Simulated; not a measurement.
# Vibrational spectrum of crystalline HfTc

HfTc (space group Pm3̄m, No. 221), with a = 3.227 Å. The phonons were computed with PBEsol by density-functional perturbation theory on 4 × 4 × 4 wavevectors, at the computed lattice constants. The density of states is smoothed a little.

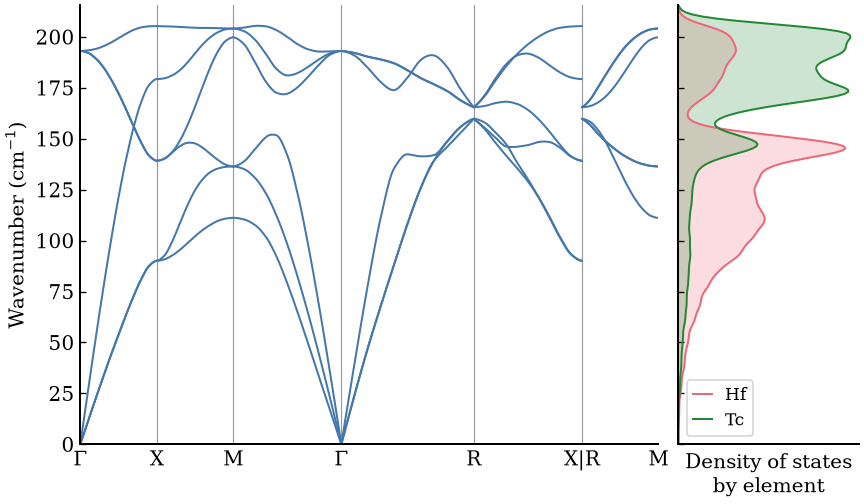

In the lowest 30 % of the frequency range Hf has 68 % of the density of states, in the highest quarter Tc has 78 %. Half of the modes lie below 154 cm⁻¹. The slopes of the acoustic branches next to Γ give speeds of sound towards X of 2.2 km/s for the two transverse waves and 5.0 km/s for the longitudinal one. Along Γ–X, for example, the two lowest branches coincide: they are the transverse acoustic pair, which reaches 90.1 cm⁻¹ at X. At 300 K the thermal energy kT corresponds to 209 cm⁻¹; the harmonic heat capacity then reaches 95 % of the classical 3R per mole of atoms. The zero-point energy comes to 28.2 meV per atom.

Run time: 20 min on 4 threads of Arm Neoverse V1, shared host (DFPT phonons, PBEsol, HfTc, 2 atoms, k-mesh 16×16×16, cutoff 500 eV, q-mesh 4×4×4).
